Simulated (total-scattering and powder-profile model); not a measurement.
# Peak widths in the powder pattern of CaCu₄As₂: size and strain

CaCu₄As₂, trigonal, space group R3̄m (No. 166); a = 4.120 Å and c = 22.660 Å (computed by DFT). The lines were simulated for Cu Kα₁ radiation with everything equal but the crystallites: large ones, ones of 20 nm and 5 nm, and ones with a microstrain of 0.4 %. The left panel shows the shape that the simulation gives one line, without its neighbours; the right one shows the widths of all lines.

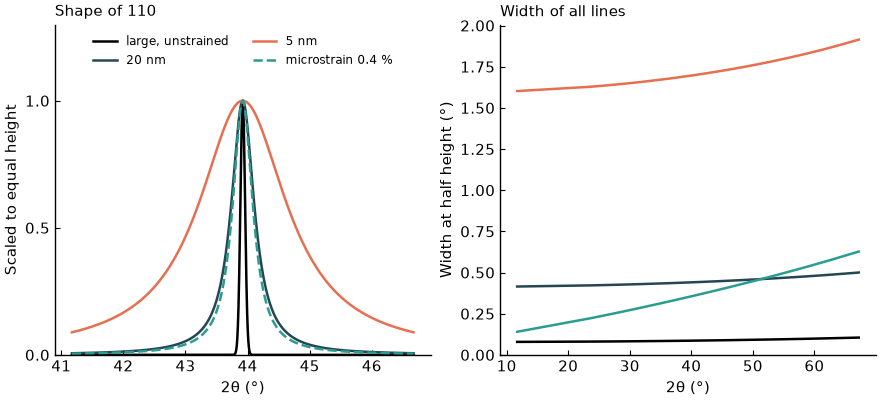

(110) at 43.9° is 0.088° wide for large, unstrained crystallites, which is the instrument's share, and 1.719° for crystallites of 5 nm. Scherrer's formula D = 0.9λ/(β cos θ), with the difference of 1.631° as β, gives 5.3 nm, close to the 5 nm put in. Microstrain, a spread of the lattice constants, broadens lines by 4ε tan θ and so acts most at high angles (0.140° to 0.628° wide over this range at 0.4 %), while the size broadens them by 1/cos θ, nearly evenly at low angles. That difference tells the two apart. The structure is taken as given: this run doesn't tell whether it is the form that the compound takes at room conditions.
